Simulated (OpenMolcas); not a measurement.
# Zn⁺: CASSCF and CASPT2 terms and fine-structure levels

Wanted: the level scheme of Zn⁺ from active-space wave functions, then second-order correlation under several settings.

Program: OpenMolcas 26.06. Level of theory: state-averaged CASSCF and CASPT2, spin-orbit coupling by RASSI with atomic mean-field integrals. These are calculated values, not measurements, unless marked.

**1. The system**

* Species: Zn⁺ (zinc, Z = 30, 29 electrons)
* Basis: ANO-RCC-VDZ [5s4p2d], 27 functions
* Scalar Hamiltonian: DKH4, point nucleus
* Inactive shells: 1s 2s 2p 3s 3p 3d
* Active space: 1 electron in 4 orbitals (4s 4p)
* Some configurations of this space: 4p, 4s
* Orbitals: optimised for each spin and parity, averaged over the low roots

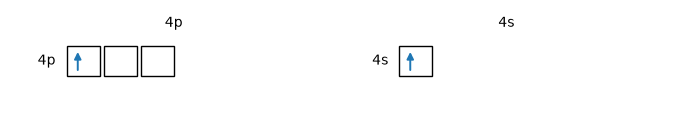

Outer shells as boxes.

Each step is its own input file, run in one work folder so that later steps find the files of earlier ones. Labels, J, g values, rates, χT and fits are worked out afterwards by a script from the matrices that RASSI stores.

**2. Basis and integrals**

Input file a.inp:

```
&GATEWAY
Coord
1

Zn 0.0 0.0 0.0
Basis=ANO-RCC-VDZ
Group=XYZ
NoMove
AngMom=0.0 0.0 0.0
AMFI
&SEWARD
Relativistic=R04O02
```

Run with:

```bash
$ OMP_NUM_THREADS=1 MOLCAS_MEM=2252 MOLCAS_PROJECT=a pymolcas a.inp > a.log
```

What it wrote:

```text
Basis set label: ZN.ANO-RCC...5S4P2D.

      Electronic valence basis set:
      ------------------
      Associated Effective Charge  30.000000 au
      Associated Actual Charge     30.000000 au
      Nuclear Model: Point charge

      Shell  nPrim  nBasis  Cartesian Spherical Contaminant
         s      21       5        X
         p      15       4        X
         d      10       2                 X
Relativistic=R04O02
                  Relativistic Douglas-Kroll-Hess integrals:
                    - DKH order of Hamiltonian: 4
                    - DKH order of Properties : 2
```

**3. Reference wave functions, doublets of even parity, 1 root**

Input file a.inp:

```
&RASSCF
FileOrb=start.orb
Symmetry=1
Spin=2
nActEl=1 0 0
Inactive=8 6
Ras2=1 3
CIRoot=1 1 1
SDav=1
CIMx=300
Iter=120 100
PrWF=0.3
OrbListing=Nothing
MaxOrb=0
Atom
>>> COPY $Project.JobIph JOB001
```

start.orb holds the contracted functions of the basis, ordered by shell, or the orbitals of the step before.

What it wrote, cut to the lines that bear on the results:

```text
[...]
      Number of active orbitals                  4
[...]
      Spin quantum number                      0.5
[...]
      Active orbitals                            1   3
[...]
      Number of CSFs                             1
      Number of root(s) required                 1
[...]
 ###    WARNING: Problems in orbital optimization.                           ###
 ###                                                                         ###
 ###                                                                         ###
[...]
      Convergence after  4 iterations
[...]
      Natural orbitals and occupation numbers for root  1
      sym 1:   1.000000
      sym 2:   0.000000   0.000000   0.000000
::    RASSCF root number  1 Total energy:  -1794.02482706
```

The warning on the orbital optimisation comes with active orbitals that are nearly full or empty in all roots, whose rotations are then almost redundant.

**4. Reference wave functions, doublets of odd parity, 3 roots**

Input file a.inp:

```
&RASSCF
FileOrb=start.orb
Symmetry=2
Spin=2
nActEl=1 0 0
Inactive=8 6
Ras2=1 3
CIRoot=3 3 1
SDav=3
CIMx=300
Iter=120 100
PrWF=0.3
OrbListing=Nothing
MaxOrb=0
Atom
>>> COPY $Project.JobIph JOB002
```

Run with:

```bash
$ OMP_NUM_THREADS=1 MOLCAS_MEM=2252 MOLCAS_PROJECT=a pymolcas a.inp > a.log
```

What it wrote, cut to the lines that bear on the results:

```text
[...]
      Number of active orbitals                  4
[...]
      Spin quantum number                      0.5
[...]
      Active orbitals                            1   3
[...]
      Number of CSFs                             3
      Number of root(s) required                 3
[...]
 ###    WARNING: Problems in orbital optimization.                           ###
 ###                                                                         ###
 ###                                                                         ###
[...]
      Convergence after  4 iterations
[...]
      Natural orbitals and occupation numbers for root  1
      sym 1:   0.000000
      sym 2:   0.000000   0.000000   1.000000
      Natural orbitals and occupation numbers for root  2
      sym 1:   0.000000
      sym 2:   0.000000   1.000000   0.000000
      Natural orbitals and occupation numbers for root  3
      sym 1:   0.000000
      sym 2:   1.000000   0.000000   0.000000
::    RASSCF root number  1 Total energy:  -1793.81461187
::    RASSCF root number  2 Total energy:  -1793.81461187
::    RASSCF root number  3 Total energy:  -1793.81461187
```

The warning on the orbital optimisation comes with active orbitals that are nearly full or empty in all roots, whose rotations are then almost redundant.

**5. RASSI: spin-orbit coupling between the states**

Input file a.inp:

```
&RASSI
NrOfJobIphs=2 1 3
1
1 2 3
IphNames
JOB001
JOB002
EJob
SpinOrbit
DIPRint=1.0
SOCoupling=1000.0
Subsets=2
MEES
Property=10
'ANGMOM' 1 'ANGMOM' 2 'ANGMOM' 3 'MLTPL  1' 1 'MLTPL  1' 2 'MLTPL  1' 3
'AMFI' 1 'AMFI' 2 'AMFI' 3 'MLTPL  2' 6
SOProperty=3
'ANGMOM' 1 'ANGMOM' 2 'ANGMOM' 3
```

What it wrote:

```text
SPIN-FREE ENERGIES:
  (Shifted by EMIN (a.u.) =      -1794.0248270586)

 SF State       Relative EMIN(au)   Rel lowest level(eV)    D:o, cm**(-1)      L_eff

     1             0.0000000000        0.0000000000              0.0000         0.0
     2             0.2102151905        5.7202467430          46136.9014         1.0
     3             0.2102151905        5.7202467430          46136.9014         1.0
     4             0.2102151905        5.7202467430          46136.9014         1.0
     Dipole printing threshold changed to   1.00000000E+00

++ Dipole transition strengths (spin-free states):
   -----------------------------------------------
     for osc. strength at least  1.00000000E+00

  ( Max oscillator strength is only   0.35416752927827977      )
--
Eigenvalues of complex Hamiltonian:
   -----------------------------------
  (Shifted by EMIN (a.u.) =      -1794.0248270586)

 SO State       Relative EMIN(au)   Rel lowest level(eV)    D:o, cm**(-1)     J-value

     1             0.0000000000        0.0000000000              0.0000         0.4
     2             0.0000000000        0.0000000000              0.0000         0.4
     3             0.2080848434        5.6622770466          45669.3443         0.4
     4             0.2080848434        5.6622770466          45669.3443         0.4
     5             0.2112803640        5.7492315912          46370.6800         1.0
     6             0.2112803640        5.7492315912          46370.6800         1.0
     7             0.2112803640        5.7492315912          46370.6800         1.3
     8             0.2112803640        5.7492315912          46370.6800         1.3
Weights of the five most important spin-orbit-free states for each spin-orbit state.

 SO State  Total energy (au)           Spin-free states, spin, and weights
 -------------------------------------------------------------------------------------------------------
    1         0.000000       1 0.5  1.0000    4 0.5  0.0000    3 0.5  0.0000    2 0.5  0.0000
    2         0.000000       1 0.5  1.0000    4 0.5  0.0000    3 0.5  0.0000    2 0.5  0.0000
    3         0.208085       2 0.5  0.3333    3 0.5  0.3333    4 0.5  0.3333    1 0.5  0.0000
    4         0.208085       3 0.5  0.3333    2 0.5  0.3333    4 0.5  0.3333    1 0.5  0.0000
    5         0.211280       4 0.5  0.6667    3 0.5  0.1667    2 0.5  0.1667    1 0.5  0.0000
    6         0.211280       4 0.5  0.6667    2 0.5  0.1667    3 0.5  0.1667    1 0.5  0.0000
    7         0.211280       3 0.5  0.5000    2 0.5  0.5000    4 0.5  0.0000    1 0.5  0.0000
    8         0.211280       3 0.5  0.5000    2 0.5  0.5000    4 0.5  0.0000    1 0.5  0.0000
 -------------------------------------------------------------------------------------------------------
```

Time for these steps: 5 s (1 thread of Arm Neoverse V2, shared host).

Spin-free terms, from the roots grouped by L:

```
configuration  term  E (cm⁻¹)
           4s    ²S       0.0
           4p   ²P°     46137
```

Fine-structure levels, from the RASSI matrices grouped by J:

| Configuration | Term | J | E (cm⁻¹) | Leading % |
| --- | --- | --- | --- | --- |
| 4s | ²S | 1/2 | 0.0 | 100 |
| 4p | ²P° | 1/2 | 45669 | 100 |
| 4p | ²P° | 3/2 | 46371 | 100 |

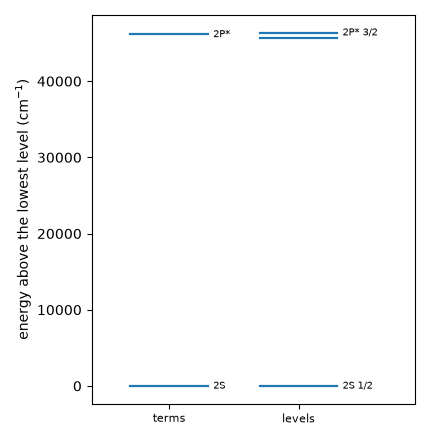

Terms (left) and the levels that spin-orbit coupling splits them into (right).

Orbitals of the lowest block:

```
shell     space  energy (hartree)  mean occupation  ⟨r²⟩ (bohr²)
   1s  inactive         -357.9165            2.000       0.00339
   2s  inactive          -45.6781            2.000        0.0598
   2p  inactive          -39.4853            6.000        0.0481
   3s  inactive           -6.1514            2.000         0.535
   3p  inactive           -4.2325            6.000         0.603
   3d  inactive           -1.1171           10.000          1.01
   4s      RAS2                              1.000          7.70
   4p      RAS2                              0.000          14.7
```

**6. CASPT2: IPEA 0.5, imaginary shift 0.4 (closed shells correlated: 3d)**

Input file a.inp:

```
>>> COPY JOB001 $Project.JobIph
&CASPT2
Multistate=1 1
Frozen=3 6
IPEA=0.5
Imaginary=0.4
MaxIter=60
WThr=0.0 0.3 0.05
PrWF=0.5
NoMix
>>> COPY JOB002 $Project.JobIph
&CASPT2
Multistate=3 1 2 3
Frozen=3 6
IPEA=0.5
Imaginary=0.4
MaxIter=60
WThr=0.0 0.3 0.05
PrWF=0.5
NoMix
```

Run with:

```bash
$ OMP_NUM_THREADS=1 MOLCAS_MEM=2252 MOLCAS_PROJECT=a pymolcas a.inp > a.log
```

What it wrote:

```text
Orbital specifications:
      -----------------------

      Symmetry species                           1   2
                                                ag  au
      Frozen orbitals                            3   6
      Inactive orbitals                          5   0
      Active orbitals                            1   3
      Secondary orbitals                         6   3
      Deleted orbitals                           0   0
      Number of basis functions                 15  12
Type of calculation                        SS-CASPT2
      Fock operator                              state-specific
      IPEA shift                                 0.50
      Real shift                                 0.00
      Imaginary shift                            0.40
      The input orbitals will be transformed to quasi-canonical
Reference energy:       -1794.0248270586
      E2 (Non-variational):      -0.2386526318
      Shift correction:          -0.0012141317
      E2 (Variational):          -0.2398667636
      Total energy:           -1794.2646938222
      Residual norm:              0.0000000297
      Reference weight:           0.96064
      Contributions to the CASPT2 correlation energy
      Active & Virtual Only:         -0.0000000000
      One Inactive Excited:          -0.0061668864
      Two Inactive Excited:          -0.2324857454
::    CASPT2 Root  1     Total energy:  -1794.26469382
Orbital specifications:
      -----------------------

      Symmetry species                           1   2
                                                ag  au
      Frozen orbitals                            3   6
      Inactive orbitals                          5   0
      Active orbitals                            1   3
      Secondary orbitals                         6   3
      Deleted orbitals                           0   0
      Number of basis functions                 15  12
Type of calculation                        MS-CASPT2
      Fock operator                              state-specific
      IPEA shift                                 0.50
      Real shift                                 0.00
      Imaginary shift                            0.40
      The input orbitals will be transformed to quasi-canonical
Reference energy:       -1793.8146118681
      E2 (Non-variational):      -0.2342497859
      Shift correction:          -0.0011539445
      E2 (Variational):          -0.2354037304
      Total energy:           -1794.0500155985
      Residual norm:              0.0000000458
      Reference weight:           0.96185
      Contributions to the CASPT2 correlation energy
      Active & Virtual Only:          0.0000000000
      One Inactive Excited:          -0.0037501685
      Two Inactive Excited:          -0.2304996174
Reference energy:       -1793.8146118681
      E2 (Non-variational):      -0.2342497859
      Shift correction:          -0.0011539445
      E2 (Variational):          -0.2354037304
      Total energy:           -1794.0500155985
      Residual norm:              0.0000000458
      Reference weight:           0.96185
      Contributions to the CASPT2 correlation energy
      Active & Virtual Only:          0.0000000000
      One Inactive Excited:          -0.0037501685
      Two Inactive Excited:          -0.2304996174
::    CASPT2 Root  1     Total energy:  -1794.05001560
::    CASPT2 Root  2     Total energy:  -1794.05001560
::    CASPT2 Root  3     Total energy:  -1794.05001560
::    MS-CASPT2 Root  1     Total energy:  -1794.05001560
::    MS-CASPT2 Root  2     Total energy:  -1794.05001560
::    MS-CASPT2 Root  3     Total energy:  -1794.05001560
```

Time for this run: 0.58 s (1 thread of Arm Neoverse V2, shared host).

SS-CASPT2: lowest energy less the reference's lowest, -0.2399 hartree; reference weights 0.961 to 0.962. These are the single-state energies of the run (the lines without MS-).

Spin-free terms, from the roots grouped by L:

```
configuration  term  E (cm⁻¹)  spread (cm-1)
           4s    ²S       0.0              0
           4p   ²P°     47120              0
```

Levels with spin-orbit coupling, from the RASSI matrix with the averaged CASPT2 term energies on its diagonal:

```json
{"Configuration": "4s", "Term": "²S", "J": "1/2", "E (cm⁻¹)": "0.0", "Leading %": "100"}
{"Configuration": "4p", "Term": "²P°", "J": "1/2", "E (cm⁻¹)": "46650", "Leading %": "100"}
{"Configuration": "4p", "Term": "²P°", "J": "3/2", "E (cm⁻¹)": "47350", "Leading %": "100"}
```

(Part 1 of 2 ends here.)
